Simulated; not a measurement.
**A failed many-body run on Si3N4 (I-43d)**

What is wrong with this input for Si3N4 (I-43d)?

Calculated with an electronic-structure code; G0W0 on PBE, plane waves, PAW.

## 1. The structure

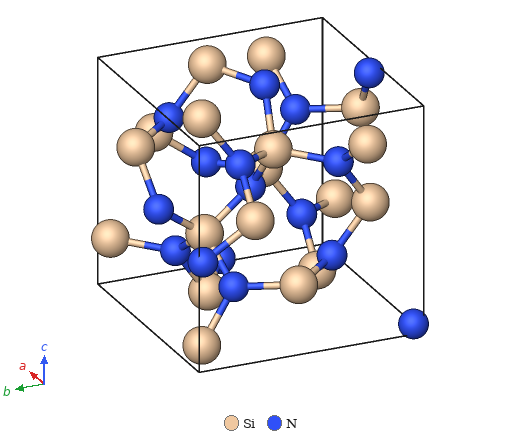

Start, viewed from a free direction; silicon light orange, nitrogen blue. This picture shows the conventional cell, with its axes. Bonds to atoms that aren't drawn are left out. Some periodic images of atoms are drawn too.

Structure file:

```cif
data_structure
_symmetry_space_group_name_H-M 'P 1'
_symmetry_Int_Tables_number 1
_cell_length_a 5.6073
_cell_length_b 5.6073
_cell_length_c 5.6073
_cell_angle_alpha 109.471
_cell_angle_beta 109.471
_cell_angle_gamma 109.471
_cell_volume 135.72
loop_
_atom_site_label
_atom_site_type_symbol
_atom_site_fract_x
_atom_site_fract_y
_atom_site_fract_z
_atom_site_occupancy
Si1 Si 0.25000 0.12500 0.87500 1
Si2 Si 0.87500 0.25000 0.12500 1
Si3 Si 0.75000 0.37500 0.62500 1
Si4 Si 0.62500 0.75000 0.37500 1
Si5 Si 0.12500 0.87500 0.25000 1
Si6 Si 0.37500 0.62500 0.75000 1
N7 N 0.56280 0.56280 0.56280 1
N8 N 0.43720 0.50000 0.00000 1
N9 N 0.50000 0.00000 0.93720 1
N10 N 0.00000 0.43720 0.50000 1
N11 N 0.93720 0.50000 0.00000 1
N12 N 0.06280 0.06280 0.06280 1
N13 N 0.00000 0.93720 0.50000 1
N14 N 0.50000 0.00000 0.43720 1
```

The cell and positions come from the Crystallography Open Database and are kept as given unless a step says otherwise. This is not the form that Si3N4 usually takes at ambient conditions. The default PAW set here is soft_2. Its files were made with PBE.

## 2. First try

input.yaml reads:

```yaml
crystal:
  lattice:
    - [-3.23735, 3.23735, 3.23735]
    - [3.23735, -3.23735, 3.23735]
    - [3.23735, 3.23735, -3.23735]
  atoms:
    - { symbol: Si, position: [0.25, 0.125, 0.875] }
    - { symbol: Si, position: [0.875, 0.25, 0.125] }
    - { symbol: Si, position: [0.75, 0.375, 0.625] }
    - { symbol: Si, position: [0.625, 0.75, 0.375] }
    - { symbol: Si, position: [0.125, 0.875, 0.25] }
    - { symbol: Si, position: [0.375, 0.625, 0.75] }
    - { symbol: "N", position: [0.5628, 0.5628, 0.5628] }
    - { symbol: "N", position: [0.4372, 0.5, 0.0] }
    - { symbol: "N", position: [0.5, 0.0, 0.9372] }
    - { symbol: "N", position: [0.0, 0.4372, 0.5] }
    - { symbol: "N", position: [0.9372, 0.5, 0.0] }
    - { symbol: "N", position: [0.0628, 0.0628, 0.0628] }
    - { symbol: "N", position: [0.0, 0.9372, 0.5] }
    - { symbol: "N", position: [0.5, 0.0, 0.4372] }
kpoints:
  mp_grid: { grid: [2, 2, 2] }
hamiltonian:
  xc: pbe
scf:
  occupations: { method: fermi_dirac, width: 1.0 }
gw:
  n_empty_bands: 143
  ecut_chi: 60
  qp_bands: [v4, c4]
  qp_kpoints: band_edges
  screening: { model: contour_deformation }
```

Launch:

```console
> dft run input.yaml --threads 3 --pin off --max-ram 64512MiB --backend cuda --events-out ev --progress --plain --runs-dir out --devices 1 --max-vram 24GiB  # rebuilt from the run's record
```

Numbers of over 12 decimals in the logs are rounded to 6 here.

The log of the run:

```text
band count auto-derived: 63 (N_el = 64.0; filled up to band 32; 46 by the electrons, moments and atoms)
GPUs: using 1 of 1 available (devices: 1).
Engine: dft, x86_64-unknown-linux-gnu
Pseudopotentials: kind: paw
Pseudopotential: Si, paw, valence charge 4, recommended cutoff 420 eV (normal), Si.paw
Pseudopotential: N, paw, valence charge 5, recommended cutoff 420 eV (normal), N.paw
Functional definition: PBE
  parameter kappa = 0.804
  parameter beta = 0.066725
  exchange = pbe_x(kappa = kappa, mu = beta*pi^2/3)
  correlation = pbe_c(beta = beta)
device memory: the entry about to start is reckoned to put 3.1 GiB on a device that reports 59.9 GiB free (of which the cap on the GPU budget leaves the run 24.0 GiB)
GPU FFT provider: cuFFT
GPU libraries: cuBLAS 13.8.1, cuFFT 12.4.0, cuSOLVER 12.3.2
Crystal: 14 atoms, lattice volume = 135.715 Å³
Basis set: ecut = 420 eV, 2659 PW (Γ)
Bands: 63, of which v1, the nominal top of the filled ones, is band 32 counted from 1 (31 counted from 0)
Symmetry: 24 space group operations
Space group: I-43d (ITA 220), of the structure as read, at distance tolerance 5.1e-5 Å
k-points: 3 of 8
Non-local potential: Si, projectors of the file, l = 0: 2, l = 1: 2, l = 2: 2
Non-local potential: N, projectors of the file, l = 0: 2, l = 1: 2, l = 2: 1
PAW form: soft (Blöchl's): semilocal exchange-correlation on the pseudo side does not see the compensation charge
PAW one-centre angular grid: Si, 110 points (default); XC on 64 Gauss nodes
PAW one-centre angular grid: N, 110 points (default); XC on 64 Gauss nodes
Initial density: superposition of atomic densities (neutral atoms: chi_scale 0, normalization atom), corrected by the library's trained network
Initial wavefunctions: pseudopotential atomic-orbital guess
GPU buffer pool allocated for 64000 grid points (all kernels)
GPU transforms: local potential and band sums: pruned to the plane-wave sphere, on 40×40×40
Functional: x = pbe(κ = 0.804, μ = 0.219515), c = pbe(β = 0.066725)
SCF iter   1: F=—  HF=-6901.510627 eV  |F-HF|=—  |Δ(HF+E_count)|=         —  Δρ=9.85e-3  dr2=1.10e-1  ethr=1.77e-3  ⟨swp⟩=7.0  Hψ=884  notcnv=0
preconditioner: auto → Resta (q_TF=auto, 2.407 Å⁻¹)  ε∞=3.3  [insulator: Δε(μ)=4.633 eV  Ē_g=16.861 eV  σ=1.000 eV  W_gap=0.82  n_scr=42 (ndim 8)  ℏωp=25.5 eV  f_vac=0.000  D(μ)=1.12/eV (n_scr^D=0)  ε∞_Penn≈3.3]
SCF iter   2: F=—  HF=-6901.490956 eV  |F-HF|=—  |Δ(HF+E_count)|=   1.97e-2  Δρ=4.49e-3  dr2=2.20e-2  ethr=1.72e-4  ⟨swp⟩=1.0  Hψ=219  notcnv=0
SCF iter   3: F=—  HF=-6901.487133 eV  |F-HF|=—  |Δ(HF+E_count)|=   3.82e-3  Δρ=6.90e-4  dr2=7.30e-4  ethr=3.44e-5  ⟨swp⟩=2.3  Hψ=284  notcnv=0
SCF iter   4: F=—  HF=-6901.487250 eV  |F-HF|=—  |Δ(HF+E_count)|=   1.17e-4  Δρ=1.47e-4  dr2=2.07e-5  ethr=1.14e-6  ⟨swp⟩=2.0  Hψ=304  notcnv=0
SCF iter   5: F=—  HF=-6901.487266 eV  |F-HF|=—  |Δ(HF+E_count)|=   1.58e-5  Δρ=1.90e-5  dr2=3.91e-7  ethr=3.23e-8  ⟨swp⟩=2.3  Hψ=335  notcnv=0
SCF iter   6: F=-6901.487267 eV  HF=-6901.487267 eV  |F-HF|=1.51e-9  |Δ(HF+E_count)|=   4.42e-7  Δρ=2.10e-6  dr2=4.33e-9  ethr=1.56e-10  ⟨swp⟩=5.7  Hψ=643  notcnv=0
SCF 1 converged in 6 iterations: F = -6901.487267 eV  dr2 = 4.33e-9
[...]
device memory: the entry about to start is reckoned to put 4.0 GiB on a device that reports 59.9 GiB free (of which the cap on the GPU budget leaves the run 24.0 GiB)
NSCF: frozen V_eff on 3 k-points
[...]
device memory: the entry about to start is reckoned to put 3.9 GiB on a device that reports 59.9 GiB free (of which the cap on the GPU budget leaves the run 24.0 GiB)
NSCF: frozen V_eff on 3 k-points
SCF converged after 6 iterations
Free energy (F): -6901.487267 eV
Harris-Foulkes:  -6901.487267 eV  (|F-HF|=1.51e-9)
Internal energy: -6896.668012 eV  (E = F + TS)
E sigma→0 (E₀):  -6899.077639 eV
Entropy (-TS):   -4.819254 eV (-344.232 meV/atom)
Fermi energy:    11.542944 eV
--- Per-component energies (eV) ---
  E_band       = 138.977844
  E_kinetic    = 1350.281358
  E_local      = -1749.027672  (includes V_loc(G=0)·N_el)
  E_nonlocal   = 510.006553
  E_hartree    = 555.897889
  E_xc         = -826.008321
  E_vxc        = -911.026091  (∫ρ·V_xc dr)
  E_paw        = -4099.516077  (= ΣΔE_a)
  E_vpaw       = -173.051405  (= ΣTr[D̂ρ^β])
  E_aug_tail   = 0.000830  (compensation charges beyond the density's cutoff)
  E_ewald      = -2638.302572
  E_smearing   = -4.819254  (= −TS)
  E_closure    = -0.000000  (closes the sum)
  Σ components = -6901.487267   (vs F -6901.487267, Δ=0.00e0)
--- Band table (eV) ---
  k-point 0: bands = [... 28 lower, 9.0773, 9.0773, 9.0773, 9.1661, 13.9388, 13.9499, 13.9499, 13.9690, ... 27 higher]
  k-point 1: bands = [... 28 lower, 7.9708, 7.9708, 9.2182, 9.2182, 14.2789, 14.2789, 15.2345, 15.2345, ... 27 higher]
  k-point 2: bands = [... 28 lower, 7.3435, 7.3435, 8.0404, 8.0404, 14.7222, 14.7222, 14.7222, 14.7222, ... 27 higher]
```

The job ended after 3.6 s (1 × NVIDIA H100 80GB HBM3 (shared by 3 runs) with 3 threads of AMD EPYC 7R13 (Zen 3), shared host; peak memory 1 GiB).

The column dr2 measures how far the density is from self-consistency, as an energy; F and HF (Harris–Foulkes) agree once it is small.

**Diagnosis.**

The self-consistent loop converged; the step after it was not made.

The fault: smeared occupations of electronvolts. A wide smearing fills conduction states and empties valence ones, so the start is no longer the insulator.

## 3. A better input

Now the one-shot GW correction: screening in the RPA, then the self-energy of the levels asked for.

input.yaml: that of step 2 with these lines changed.

```diff
@@ -21,3 +21,3 @@
 kpoints:
-  mp_grid: { grid: [2, 2, 2] }
+  mp_grid: { grid: [4, 4, 4] }
 hamiltonian:
@@ -25,6 +25,6 @@
 scf:
-  occupations: { method: fermi_dirac, width: 1.0 }
+  occupations: { method: fixed }
 gw:
-  n_empty_bands: 143
-  ecut_chi: 60
+  n_empty_bands: 200
+  ecut_chi: 75.0
   qp_bands: [v4, c4]
```

The log of the run:

```text
GPUs: using 1 of 1 available (devices: 1).
[...]
GPU FFT provider: cuFFT
GPU libraries: cuBLAS 13.8.1, cuFFT 12.4.0, cuSOLVER 12.3.2
Crystal: 14 atoms, lattice volume = 135.715 Å³
Basis set: ecut = 420 eV, 2659 PW (Γ)
Bands: 46, of which v1, the nominal top of the filled ones, is band 32 counted from 1 (31 counted from 0)
Symmetry: 24 space group operations
[...]
k-points: 8 of 64 (time reversal used)
[...]
GPU buffer pool allocated for 64000 grid points (all kernels)
[...]
SCF iter   1: F=—  HF=-6900.411869 eV  |F-HF|=—  |Δ(HF+E_count)|=         —  Δρ=2.55e-3  dr2=4.33e-3  ethr=1.77e-3  ⟨swp⟩=5.0  Hψ=1546  notcnv=0  defer=84
[...]
SCF iter   6: F=-6900.412682 eV  HF=-6900.412682 eV  |F-HF|=2.61e-9  |Δ(HF+E_count)|=   2.85e-8  Δρ=1.79e-6  dr2=3.37e-9  ethr=4.91e-11  ⟨swp⟩=10.6  Hψ=1960  notcnv=0
SCF 1 converged in 6 iterations: F = -6900.412682 eV  dr2 = 3.37e-9
[...]
0    29      9.1737   -21.7002     3.6477   -17.6385  0.7934     8.7583     8.7597  root
     0    30      9.1737   -21.7002     3.6477   -17.6385  0.7934     8.7583     8.7597  root
     0    31      9.1737   -21.7002     3.6477   -17.6385  0.7934     8.7583     8.7597  root
     0    32      9.2698   -21.7840     3.7278   -17.6235  0.7932     8.8356     8.8371  root
     0    33     13.9743    -6.8365    -4.1759   -11.8935  0.8332    14.8605    14.8553  root
     0    34     13.9743    -6.8365    -4.1759   -11.8935  0.8332    14.8605    14.8553  root
     0    35     14.0008   -11.1161    -4.2400   -16.5096  0.8204    15.1634    15.1543  root
     0    36     14.0036    -8.7910    -4.1621   -14.0050  0.8269    15.0630    15.0556  root
[...]
7    33     14.7482    -6.8128    -4.3880   -12.0995  0.8292    15.6528    15.6468  root
     7    34     14.7482    -6.8128    -4.3880   -12.0995  0.8292    15.6528    15.6468  root
     7    35     14.7482    -6.8128    -4.3880   -12.0995  0.8292    15.6528    15.6468  root
     7    36     14.7482    -6.8128    -4.3880   -12.0995  0.8292    15.6528    15.6468  root
[key lines of the parts left out:]
SCF converged after 6 iterations
Free energy (F): -6900.412682 eV
Fermi energy:    9.319223 eV
```

Wall time 6.5 s (1 × NVIDIA H100 80GB HBM3 (shared by 3 runs) with 3 threads); peak memory 1.3 GiB.

This step gave:

- bands summed: 232
- RPA ε∞ on this mesh (eigenvalues): 4.533, 4.533, 4.533
- plane waves in the screening matrix: 201
- q-points in the mesh: 64
- G0W0 gap on the mesh: 5.323 eV
- k of the valence top: 0, 0, -0.5
- k of the conduction bottom: 0.25, 0.25, -0.25
- starting gap on the mesh: 4.126 eV
- Z at the valence top: 0.7935
- Z at the conduction bottom: 0.8363
- least direct G0W0 gap on the computed points: 5.599 eV

The gap on the mesh goes from 4.13 eV to 5.32 eV, a correction of +1.20 eV. Between the two edge states, bare exchange in place of the xc potential would open the gap by 9.02 eV, and correlation takes back 7.83 eV.

## 4. Outcome

```
first try  : the many-body step was refused after 3.6 s
better run : G0W0 gap on the mesh 5.32 eV (4×4×4 mesh, 200 empty bands, screening to 75 eV)
```

What this shows: The second run differs in: mesh, empty bands, screening cutoff (eV) and smearing (eV). Bands and cutoff are finite, so the gap is not at the basis limit. The miss can reach some tenths of an eV and take either sign; the mesh is an error of its own.

[Paths, hosts, dates, memory and timing lines, banners, echoed tables and standing remarks are left out of the program output.]

[Logs are printed without paths, hosts, clocks, repeated set-up lines and the standing remarks that a program may print on its own settings, such as how far it seeks lower states.]

[Runs of the session that timed out or met a known fault of the program may be left out.]

[Cells called generated may have been cut or substituted from an entry of the Crystallography Open Database or the Materials Project.]

[Hosts, paths, dates, database ids (printed as entryN), source tags and the programs' standing remarks are cut or masked in the printed files.]
